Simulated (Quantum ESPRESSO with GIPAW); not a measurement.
# GaCl₃: what parts the ³⁵Cl shieldings of Cl(1) and Cl(3)

GaCl₃ in the triclinic space group P1̄. Shieldings were computed by the GIPAW method with PBEsol in Quantum ESPRESSO, after the atoms had been relaxed in the given cell. The method adds up four parts: the currents of the core electrons, of the valence electrons as smooth waves, and two corrections for what these waves miss close to the nucleus, one diamagnetic and one paramagnetic.

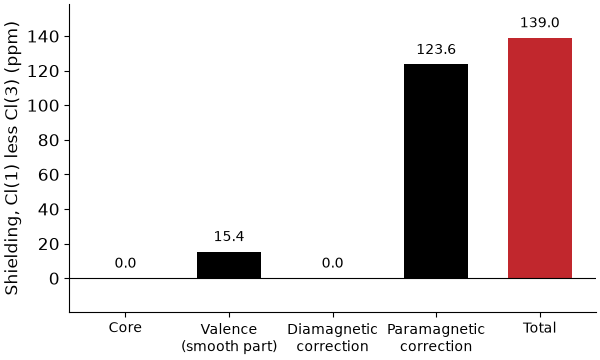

| site | neighbours | core | valence | diamagnetic corr. | paramagnetic corr. | shielding (ppm) |
| --- | --- | --- | --- | --- | --- | --- |
| Cl(3) | two Ga at 2.31 Å | 1049.9 | 49.2 | −8.2 | −486.1 | 604.8 |
| Cl(2) | one Ga at 2.13 Å | 1049.9 | 63.8 | −8.1 | −369.4 | 736.1 |
| Cl(1) | one Ga at 2.11 Å | 1049.9 | 64.5 | −8.1 | −362.5 | 743.7 |

Cl(1) is shielded by 139.0 ppm more than Cl(3). Most of this, 123.6 ppm, comes from the paramagnetic correction. The core, though it shields strongly, is taken from the free atom and drops out of the difference. The paramagnetic part depends on how easily the field mixes filled with empty states around the atom, which is where neighbours and bonds tell. The structure is taken as given: this run doesn't tell whether it is the form that the compound takes at room conditions.

Measured cost of this study's runs, whether or not they are used above (PBEsol, GaCl3, 8 atoms, k-mesh 3×3×3, cutoff 70 Ry), all on 4 MPI ranks of Intel Xeon 6975P-C (Granite Rapids), shared host:

| program | run | wall time |
| --- | --- | --- |
| Quantum ESPRESSO's pw.x | SCF | 1.8 min |
| Quantum ESPRESSO's gipaw.x | NMR shieldings | 19 min |

Each time is that of one step. Some steps read the files of earlier runs, which need not all be listed here.

[This study's Quantum ESPRESSO runs used a patched development version (8.0dev).]
